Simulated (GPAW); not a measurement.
# Bands by layer and vacuum level of the (211) face of bcc K (8-atom slab), part 2 of 3

Aim: the bands that angle-resolved photoemission would see on the (211) face of bcc K (8-atom slab), and the vacuum level.

GPAW 26.7.0; DFT, PBEsol, PAW datasets of GPAW, plane waves, scalar-relativistic.

So far: The starting structure; Relaxation.

### 3. Layer-resolved bands, DOS and potential

The main run: bands along the zone's path, each state's share in the top and middle regions, the DOS and the planar potential.

File run.py:

```python
import json
import numpy as np
from ase import Atoms
from ase.parallel import paropen
from gpaw import GPAW, PW, FermiDirac, Mixer, MixerDif, setup_paths

setup_paths.insert(0, '.')
atoms = Atoms(['K', 'K', 'K', 'K', 'K', 'K', 'K', 'K'],
              cell=[[8.664682, 0.0, 0.0], [-11.027777, 3.858918, 0.0], [0.0, 0.0, 27.931681]],
              scaled_positions=[[0.084224, 0.084226, 0.767073], [0.74902, 0.24902, 0.691004], [0.416736, 0.416734, 0.6146], [0.083333, 0.583333, 0.538184], [0.75, 0.75, 0.461816], [0.4166, 0.916598, 0.3854], [0.084311, 0.084313, 0.309], [0.749108, 0.249108, 0.232931]],
              pbc=(True, True, True))
params = dict(mode=PW(420),
              xc='PBEsol',
              kpts={'size': (14, 14, 1), 'gamma': True},
              occupations=FermiDirac(0.05),
              nbands=-31,
              maxiter=200,
              txt='gs.txt',
              mixer=Mixer(0.05, 8, 80))
atoms.calc = calc = GPAW(**params)
atoms.get_potential_energy()
ef = calc.get_fermi_level()
nk, ns = len(calc.get_ibz_k_points()), calc.get_number_of_spins()
out = dict(free=atoms.get_potential_energy(force_consistent=True), ef=ef, nel=calc.get_number_of_electrons(), cell=atoms.cell[:], frac=atoms.get_scaled_positions(wrap=False),
           eig=[[calc.get_eigenvalues(k, s) for k in range(nk)] for s in range(ns)], forces=atoms.get_forces(apply_constraint=False))
out['v'] = calc.get_electrostatic_potential().mean(axis=(0, 1))
out['site_potential'] = calc.get_atomic_electrostatic_potentials()
dos = calc.dos(shift_fermi_level=False)
e = ef + np.arange(-30, 12, 0.05)
out['e'], out['dos'] = e - ef, dos.raw_dos(e, width=0.15)
kpts = [[0.5, 0.0, 0.0], [0.458333, 0.0, 0.0], [0.416667, 0.0, 0.0], [0.375, 0.0, 0.0], ..., [0.375, -0.375, 0.0]]  # list cut here
bands = calc.fixed_density(kpts=kpts, symmetry='off', txt='bands.txt', convergence={'bands': -7})
out['band_e'] = [[bands.get_eigenvalues(k, s) for k in range(len(kpts))] for s in range(ns)]
bands.write('bands.gpw', mode='all')
with paropen('out.json', 'w') as f:
    json.dump(out, f, default=lambda a: a.tolist())
```

Run with:

```sh
$ gpaw-setup -f PBEsol K > setup.log
$ OMP_NUM_THREADS=1 mpirun -n 4 gpaw python run.py > run.log
```

Numbers of over 12 decimals in the logs are rounded to 6 here.

Output:

```text
__  _  _
 | _ |_)|_||  |
 |__||  | ||/\| - 26.7.0

units:  Angstrom and eV
cores:  4
OpenMP: True

Versions:

Paths:

Git-hashes:

OMP_NUM_THREADS: 1

Environment variables:
  GPAW_CPUPY:          False
  GPAW_DEBUG:          False
  GPAW_MPI_BACKEND:    cgpaw
  GPAW_MPI_OPTIONS:    None
  GPAW_NO_C_EXTENSION: False
  GPAW_NO_GPU_MPI:     False
  GPAW_TRACE:          False
  GPAW_USE_GPUS:       False

Input parameters:
  mode=PW(ecut=420.0),
  kpts=MonkhorstPack(size=(14, 14, 1), gamma=True),
  maxiter=200,
  mixer=Pulay(name='pulay', nmaxold=8, beta=0.05, weight=80, sigma=0.015, g_ss=None),
  nbands=-31,
  occupations=Occupations(name='fermi-dirac', width=0.05, fixmagmom=False),
  xc=XC(name='PBEsol')

Diagonalizing LCAO Hamiltonian
Converting LCAO to pw mode

                       K

                                 K

                     K

          K

                    K

         K

                       K

                                 K

Atoms  # Å, Bohr magnetons
|   | symbol |         x |        y |         z |    initial magnetic moments |
|---|--------|-----------|----------|-----------|-----------------------------|
| 0 |      K | -0.199051 | 0.325021 | 21.425638 | ( 0.0000,  0.0000,  0.0000) |
| 1 |      K |  3.743883 | 0.960948 | 19.300903 | ( 0.0000,  0.0000,  0.0000) |
| 2 |      K | -0.984765 | 1.608142 | 17.166811 | ( 0.0000,  0.0000,  0.0000) |
| 3 |      K | -5.710812 | 2.251034 | 15.032384 | ( 0.0000,  0.0000,  0.0000) |
| 4 |      K | -1.772321 | 2.894189 | 12.899297 | ( 0.0000,  0.0000,  0.0000) |
| 5 |      K | -6.498332 | 3.537077 | 10.764870 | ( 0.0000,  0.0000,  0.0000) |
| 6 |      K | -0.199257 | 0.325357 |  8.630889 | ( 0.0000,  0.0000,  0.0000) |
| 7 |      K |  3.743675 | 0.961287 |  6.506154 | ( 0.0000,  0.0000,  0.0000) |

Unit cell  # Å
| periodic |          x |        y |         z |   lengths |     angles |
|----------|------------|----------|-----------|-----------|------------|
|      yes |   8.664682 | 0.000000 |  0.000000 |  8.664682 |  90.000000 |
|      yes | -11.027777 | 3.858918 |  0.000000 | 11.683455 |  90.000000 |
|      yes |   0.000000 | 0.000000 | 27.931681 | 27.931681 | 160.713675 |

Number of symmetries: 1
Symmetry operations  # r_c * U_cc + t_c -> r_c
|   | kind |            matrix            |
|---|------|------------------------------|
| 0 |  E   |  1, 0, 0,  0, 1, 0,  0, 0, 1 |

BZ-sampling:
  Number of BZ points: 196
  Number of IBZ points: 100

  Monkhorst-Pack size: [14, 14, 1]
  Monkhorst-Pack shift: [0.035714, 0.035714, 0.0]

K-points  # in reciprocal-cell coordinates
|     |                                coordinates |     weight |
|-----|--------------------------------------------|------------|
|   0 | (  0.00000000,   0.00000000,   0.00000000) | 0.00510204 |
|   1 | (  0.00000000,   0.07142857,   0.00000000) | 0.01020408 |
|   2 | (  0.00000000,   0.14285714,   0.00000000) | 0.01020408 |
|   3 | (  0.00000000,   0.21428571,   0.00000000) | 0.01020408 |
|   4 | (  0.00000000,   0.28571429,   0.00000000) | 0.01020408 |
|   5 | (  0.00000000,   0.35714286,   0.00000000) | 0.01020408 |
|   6 | (  0.00000000,   0.42857143,   0.00000000) | 0.01020408 |
|   7 | (  0.00000000,   0.50000000,   0.00000000) | 0.00510204 |
|   8 | (  0.07142857,  -0.42857143,   0.00000000) | 0.01020408 |
|   9 | (  0.07142857,  -0.35714286,   0.00000000) | 0.01020408 |
| ... |                                            |            |
|  99 | (  0.50000000,   0.50000000,   0.00000000) | 0.00510204 |

Plane wave coefficients: 18359
Cutoff: 420.0 eV

Spin-components: 1 (collinear spins)
Bands:           67
Projectors:      40
Spin-degeneracy: 2
Datatype:        complex128

  Storage: CPU
  Wave functions: 1_968_084_800 bytes (492_021_200 per core)
  Projectors: 646_236_800 bytes (161_559_200 per core)

Parallelization:
  kpt:    4
  domain: 1
  band:   1

Density:
  Valence electrons: 72.0
  Components: 1
  Grid points: [ 42  56 135]
  Charge: 0.0  # |e|

Potential:
  Grid points: [ 42  56 135]

species:
  K:
    name:    Potassium
    Z:       19.0
    valence: 9
    core:    10
    charge:  0.0  # [|e|]
    compensation charges:
      type: gauss
      rc: 0.35  # [Å]
      lmax: 2
    cutoffs:
      filter: 1.91  # [Å]
      core: 1.27  # [Å]
    projectors
    | kind |    occ | energy [eV] | rcut [Å] |
    |------|--------|-------------|----------|
    |   3s |  2.000 |     -35.262 |    1.122 |
    |   4s |  1.000 |      -2.301 |    1.122 |
    |   3p |  6.000 |     -18.797 |    1.106 |
    |    p |        |       8.414 |    1.106 |
    |    d |        |       0.000 |    0.937 |

    Using partial waves for K as LCAO basis

Reference energy: -130883.404471  # eV

eigensolver:
  PPCG
  Converge bands: occupied
  niter=2

density mixing:
  Pulay-Mixer
  Linear mixing parameters: 0.05
  Old densities: 8
  Fourier metric: weight=80, sigma=0.015

occupation numbers:
  Fermi-Dirac:
    width: 0.0500  # eV

poisson solver:
  ecut: 3360.0  # eV

xc functional:
  name: PBEsol with 2 nearest neighbor stencil

Initialization done in: 14.737 s

convergence criteria:
- Maximum [total energy] change in last 3 cyles: 0.0005 eV / valence electron
- Maximum integral of absolute [dens]ity change: 0.0001 electrons / valence electron
- Maximum integral of absolute [eigenst]ate change: 4e-08 eV^2 / valence electron
maximum number of iterations: 200

SCF iterations
|iter     |     time |      energy | eigst |  dens |
|---------|----------|-------------|-------|-------|
|iter:   1|       0s |  -11.423079 | +0.02 |       |
|iter:   2|      53s |  -11.228614 | -1.80 | -1.24 |
|iter:   3|     105s |  -10.152180 | -1.76 | -1.27 |
|iter:   4|     158s |   -9.689945 | -1.90 | -1.47 |
|iter:   5|     210s |   -9.619976 | -2.67 | -1.66 |
|iter:   6|     262s |   -9.620230 | -3.67 | -1.71 |
|iter:   7|     313s |   -9.664244 | -3.12 | -1.73 |
|iter:   8|     363s |   -9.649435 | -4.78 | -1.99 |
|iter:   9|     414s |   -9.638564c| -3.55 | -2.12 |
|iter:  10|     465s |   -9.638536c| -4.97 | -3.01 |
|iter:  11|     516s |   -9.638560c| -5.93 | -3.15 |
|iter:  12|     567s |   -9.638616c| -5.90 | -3.29 |
|iter:  13|     618s |   -9.638630c| -6.66 | -3.57 |
|iter:  14|     670s |   -9.638642c| -7.70c| -3.72 |
|iter:  15|     721s |   -9.638646c| -7.87c| -3.98 |
|iter:  16|     770s |   -9.638648c| -7.88c| -4.20c|

Converged in 16 steps
SCF loop duration: 819.198 s (51.200 s/step)
Energy contributions relative to reference atoms: (reference = -130883.404471)

Energy contributions:
  Kinetic:         -26.835265
  Coulomb:          31.210717
  Zero:             -5.212180
  External:          0.000000
  Xc:               -8.773838
  Entropy:          -0.056164
  Spinorbit:         0.000000
  ----------------------------
  Free energy:      -9.666730
  Extrapolated:     -9.638648

dipole moment: (-20.057669, -9.592043, -0.000062)  # |e|*Ang

Fermi level: -0.158
Eigenvalues  # (at kpt = [0.000, 0.000, 0.000])
| band index |      eig [eV] | occ [0-2] |
|------------|---------------|-----------|
|          0 |       -32.499 |     2.000 |
|        ... |               |           |
|         28 |       -15.676 |     2.000 |
|         29 |       -15.673 |     2.000 |
|         30 |       -15.670 |     2.000 |
|         31 |       -15.669 |     2.000 |
|         32 |        -2.264 |     2.000 |
|         33 |        -1.955 |     2.000 |
|         34 |        -1.456 |     2.000 |
|         35 |        -0.821 |     2.000 |
|         36 |        -0.140 |     0.819 |
|         37 |         0.390 |     0.000 |
|         38 |         0.559 |     0.000 |
|         39 |         0.582 |     0.000 |
|         40 |         0.717 |     0.000 |
|         41 |         0.755 |     0.000 |
|         42 |         1.064 |     0.000 |
|         43 |         1.130 |     0.000 |
|        ... |               |           |
|         66 |         4.623 |     0.000 |

No gap
No difference between direct/indirect transitions

Forces  # eV/Ang
|        x |        y |        z |
|----------|----------|----------|
| -0.01370 |  0.02226 | -0.03908 |  # K    0
|  0.01484 | -0.02420 |  0.01449 |  # K    1
| -0.00101 |  0.00175 |  0.00891 |  # K    2
|  0.00003 | -0.00014 |  0.00372 |  # K    3
| -0.00013 |  0.00014 | -0.00452 |  # K    4
|  0.00122 | -0.00182 | -0.00893 |  # K    5
| -0.01494 |  0.02426 | -0.01369 |  # K    6
|  0.01358 | -0.02222 |  0.03981 |  # K    7

Force computation time: 2.234  # s
```

It took 26 min on 4 MPI ranks of Intel Xeon 6975P-C (Granite Rapids), shared host; 1.7 h of CPU time.

Numbers from this step:

```yaml
free_energy: -9.667 eV
fermi_energy: -0.1578 eV
work_function_upper_face: 2.234 eV
work_function_lower_face: 2.234 eV
dos_at_the_fermi_level: 6.701 states/eV/cell
```

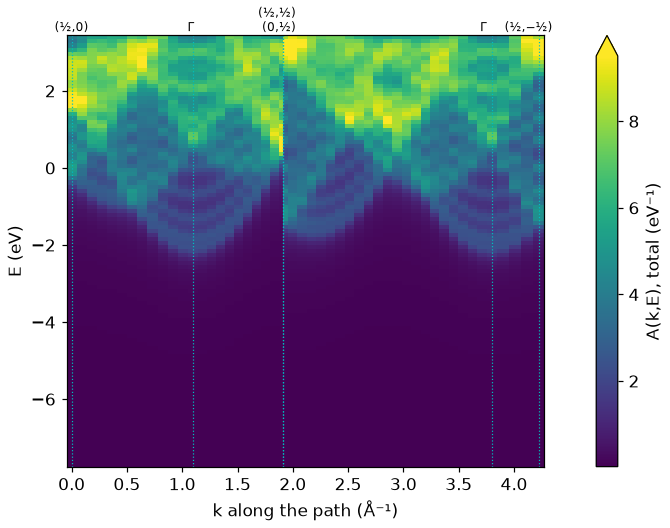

A(k,E), total over k along the path and E. Zero: Fermi level.

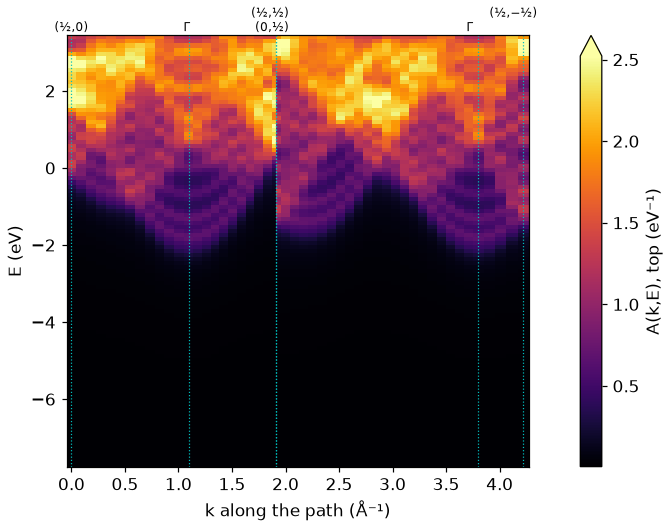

A(k,E), top over k along the path and E. Zero: Fermi level.

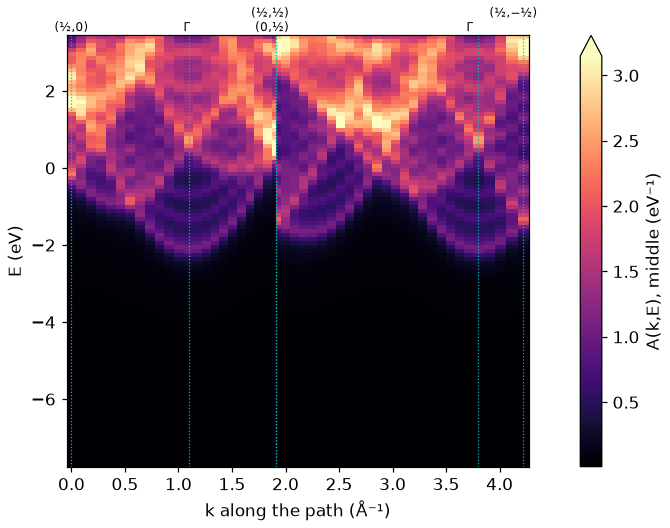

A(k,E), middle over k along the path and E. Zero: Fermi level.

Peaks of A(k,E) at the labelled points: for each region the eleven nearest the zero at most, each over 6 % of that point's highest, and the highest may be left out; weight and spread sum the levels within three half widths or 0.3 eV, so near peaks share levels. Peaks of the spectral function, the first 40 of 103 rows:

```
point  weight on  E (eV)  A (1/eV)  weight near the peak  rms spread of levels (eV)
(½,0)      total    0.06     5.407                     6                      0.287
(½,0)      total    0.52     4.787                     6                      0.393
(½,0)      total    1.06     5.085                     7                      0.445
(½,0)      total    1.72     10.66                     9                       0.19
(½,0)      total     2.4     8.755                    12                       0.35
(½,0)      total    2.68     8.846                    10                      0.277
(½,0)        top     0.1     1.408                 1.497                      0.269
(½,0)        top    0.52     1.424                 1.754                      0.378
(½,0)        top    1.06     1.311                 1.805                      0.447
(½,0)        top    1.78     2.802                  2.93                      0.268
(½,0)        top    2.76     2.758                 2.467                      0.213
(½,0)     middle   -0.16     2.284                 1.545                      0.112
(½,0)     middle    0.52     1.578                 1.806                      0.378
(½,0)     middle    1.08     1.862                 2.632                      0.381
(½,0)     middle     1.7     3.633                 2.869                      0.181
(½,0)     middle    2.38     3.072                  3.26                      0.327
(½,0)     middle    2.94     2.146                 2.348                      0.272
    Γ      total   -2.06     2.343                     2                      0.154
    Γ      total   -1.82     2.476                     3                      0.333
    Γ      total    -1.3     2.247                     2                      0.249
    Γ      total   -0.66     2.233                     1                          0
    Γ      total    0.04     2.653                     2                      0.265
    Γ      total     0.8      7.24                     8                      0.281
    Γ      total    1.28     6.551                     8                      0.315
    Γ      total     2.1     6.798                     7                      0.308
    Γ      total    2.58     5.511                     9                      0.406
    Γ      total    3.02     7.024                     7                       0.31
    Γ        top    -1.8     0.692                 0.779                       0.31
    Γ        top    -1.3     0.696                 0.648                      0.249
    Γ        top   -0.66     0.606                 0.268                          0
    Γ        top    0.04     0.739                 0.421                      0.237
    Γ        top    0.86     1.876                   2.1                      0.268
    Γ        top    1.28     1.923                 2.252                      0.307
    Γ        top    2.08      1.83                 1.923                      0.319
    Γ        top    2.58     1.607                 2.525                      0.406
    Γ        top    3.04     1.994                  2.33                      0.365
    Γ     middle    -2.1     1.066                 0.738                      0.128
    Γ     middle    -1.3     0.724                 0.495                      0.235
    Γ     middle   -0.66     0.737                 0.339                          0
    Γ     middle    0.72     2.541                 2.359                      0.248
```

The planar mean, electrostatic potential oscillates, so the rows of the table below give means over windows of 2.17 Å about each position, cut where the curve ends. Its maxima inside the range that stand out by 2 % of the span (Å: eV): 7.6: 0.472, 9.7: 0.561, 11.8: 0.587, 14.0: 0.555, 16.1: 0.587, 18.2: 0.561, 20.4: 0.472. Its minima: 6.5: -3.64, 8.6: -3.47, 10.8: -3.50, 12.9: -3.49, 15.0: -3.49, 17.2: -3.50, 19.3: -3.47, 21.4: -3.64.

From the Fermi level. The planar mean, electrostatic potential by z; means over each step:

| z (Å) | planar mean, electrostatic potential (eV) |
| --- | --- |
| 1.08 | 2.23 |
| 3.25 | 2.17 |
| 5.42 | 0.388 |
| 7.59 | -1.22 |
| 9.77 | -1.12 |
| 11.93 | -1.10 |
| 14.11 | -1.12 |
| 16.27 | -1.09 |
| 18.45 | -1.11 |
| 20.62 | -1.21 |
| 22.79 | 1.06 |
| 24.95 | 2.20 |
| 27.12 | 2.23 |

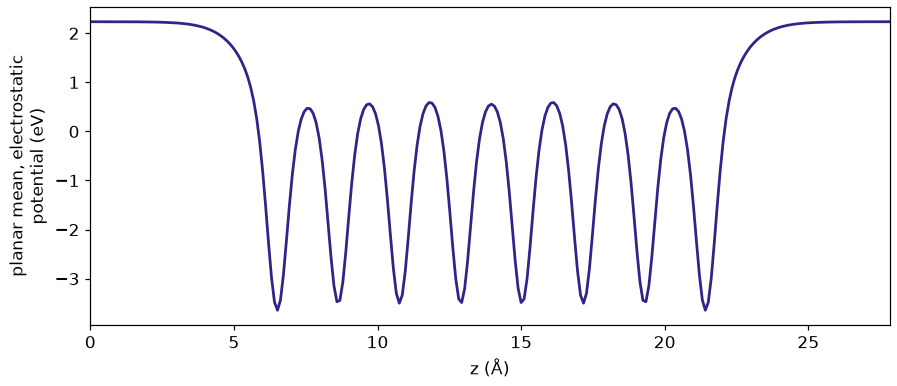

Planar mean, electrostatic potential against z.

The DOS has structure finer than the step of the table below, so its rows give means over 1 eV, whole bins alone (the curve runs from -17.4 to 3.1 eV). Peaks (eV: height): -15.6: 120.

DOS against E, zero at the Fermi level; means over each step:

| E (eV) | DOS (states/eV/cell) |
| --- | --- |
| -16 | 37.5 |
| -15 | 10.5 |
| -14 | 0 |
| -13 | 0 |
| -12 | 0 |
| -11 | 0 |
| -10 | 0 |
| -9 | 0 |
| -8 | 0 |
| -7 | 0 |
| -6 | 0 |
| -5 | 0 |
| -4 | 0 |
| -3 | 0 |
| -2 | 1.13 |
| -1 | 4.00 |
| 0 | 6.57 |
| 1 | 10.8 |
| 2 | 13.8 |

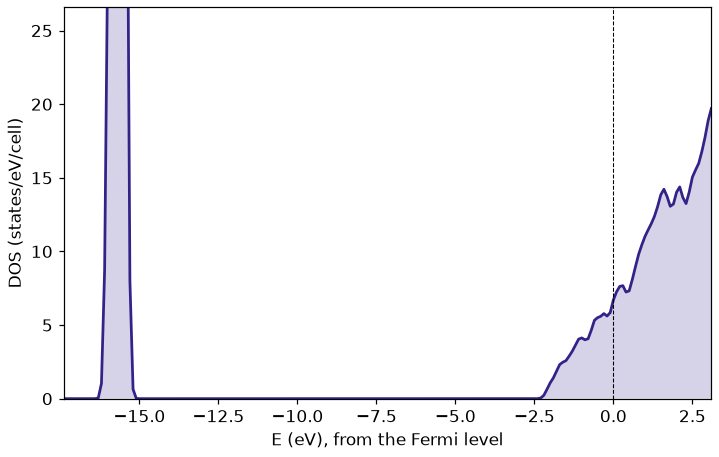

DOS against E. The peaks of deep states run off the scale.

Electrostatic potential energy averaged over the atom's compensation charge by atom:

```csv
atom,electrostatic potential energy averaged over the atom's compensation charge (eV)
K1,-102
K2,-101
K3,-101
K4,-101
K5,-101
K6,-101
K7,-101
K8,-102
```

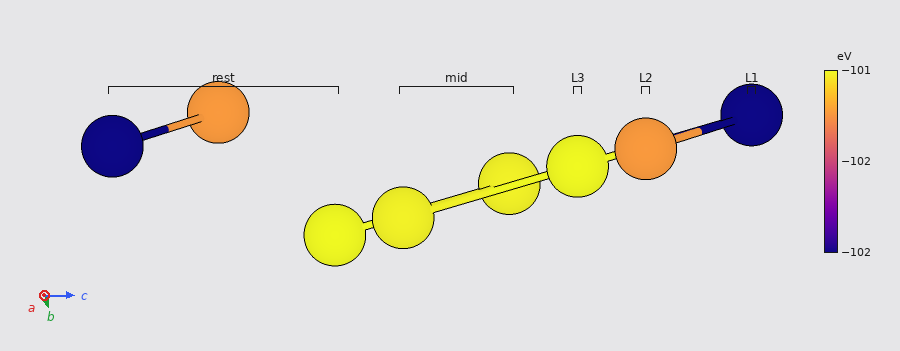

Atoms coloured by electrostatic potential energy averaged over the atom's compensation charge.

States with weight above 0.08 nearest the zero at (½,0) of the zone, within the window kept, -2.1 to 3.4 eV (levels that the program groups as degenerate share a row):

| E (eV) | weight, total | weight, top | weight, middle |
| --- | --- | --- | --- |
| -0.17 | 1.00 | 0.13 | 0.58 |
| -0.17 | 1.00 | 0.12 | 0.59 |
| 0.09 | 1.00 | 0.29 | 0.21 |
| 0.09 | 1.00 | 0.31 | 0.16 |
| 0.48 | 1.00 | 0.31 | 0.34 |
| 0.56 | 1.00 | 0.33 | 0.32 |
| 0.99 | 1.00 | 0.29 | 0.31 |
| 1.09 | 1.00 | 0.22 | 0.46 |
| 1.47 | 1.00 | 0.22 | 0.35 |
| 1.61 | 1.00 | 0.36 | 0.14 |

States with weight above 0.08 nearest the zero at Γ of the zone, within the window kept, -2.1 to 3.4 eV (levels that the program groups as degenerate share a row):

```
E (eV)  weight, total  weight, top  weight, middle
 -1.30           1.00         0.33            0.33
 -0.66           1.00         0.27            0.34
  0.02           1.00         0.30            0.21
  0.55           1.00         0.12            0.61
  0.72           1.00         0.35            0.25
  0.74           1.00         0.11            0.60
  0.88           1.00         0.31            0.18
  0.91           1.00         0.28            0.21
  1.22           1.00         0.31            0.34
  1.29           1.00         0.28            0.16
```

States with weight above 0.08 nearest the zero at (0,½) of the zone, within the window kept, -2.1 to 3.4 eV (levels that the program groups as degenerate share a row):

```
E (eV)  weight, total  weight, top  weight, middle
  0.41           2.00         0.26            1.19
  0.46           2.00         0.30            1.05
  0.65           2.00         0.52            0.52
  0.73           2.00         0.64            0.32
  1.05           2.00         0.64            0.66
  1.13           2.00         0.48            0.91
  1.55           2.00         0.53            0.71
  1.71           2.00         0.68            0.50
  1.97           2.00         0.79            0.22
  2.33           2.00         0.67            0.36
```

States with weight above 0.08 nearest the zero at (½,½) of the zone, within the window kept, -2.1 to 3.4 eV (levels that the program groups as degenerate share a row):

| E (eV) | weight, total | weight, top | weight, middle |
| --- | --- | --- | --- |
| -1.34 | 2.00 | 0.28 | 1.12 |
| -1.06 | 2.00 | 0.63 | 0.36 |
| -0.58 | 2.00 | 0.63 | 0.66 |
| 0.01 | 2.00 | 0.52 | 0.71 |
| 0.72 | 2.00 | 0.62 | 0.43 |
| 1.29 | 2.00 | 0.70 | 0.50 |
| 1.83 | 2.00 | 0.55 | 0.43 |
| 2.51 | 2.00 | 0.54 | 0.61 |
| 2.75 | 2.00 | 0.34 | 0.32 |
| 2.99 | 2.00 | 0.33 | 0.92 |

The largest force component on a free atom is 0.040 eV/Å, a little over the usual target of 0.03 eV/Å.

[end of part 2 of 3]

[Logs are printed without paths, hosts, clocks, repeated set-up lines and the standing remarks that a program may print on its own settings, such as how far it seeks lower states.]

[Hosts, paths, dates, database ids (printed as entryN), source tags and the programs' standing remarks are cut or masked in the printed files.]

[Maps of the electrostatic potential energy from the unnamed code leave out the sawtooth potential of an applied field or a dipole correction, so their vacuum need not be flat; work functions include it.]
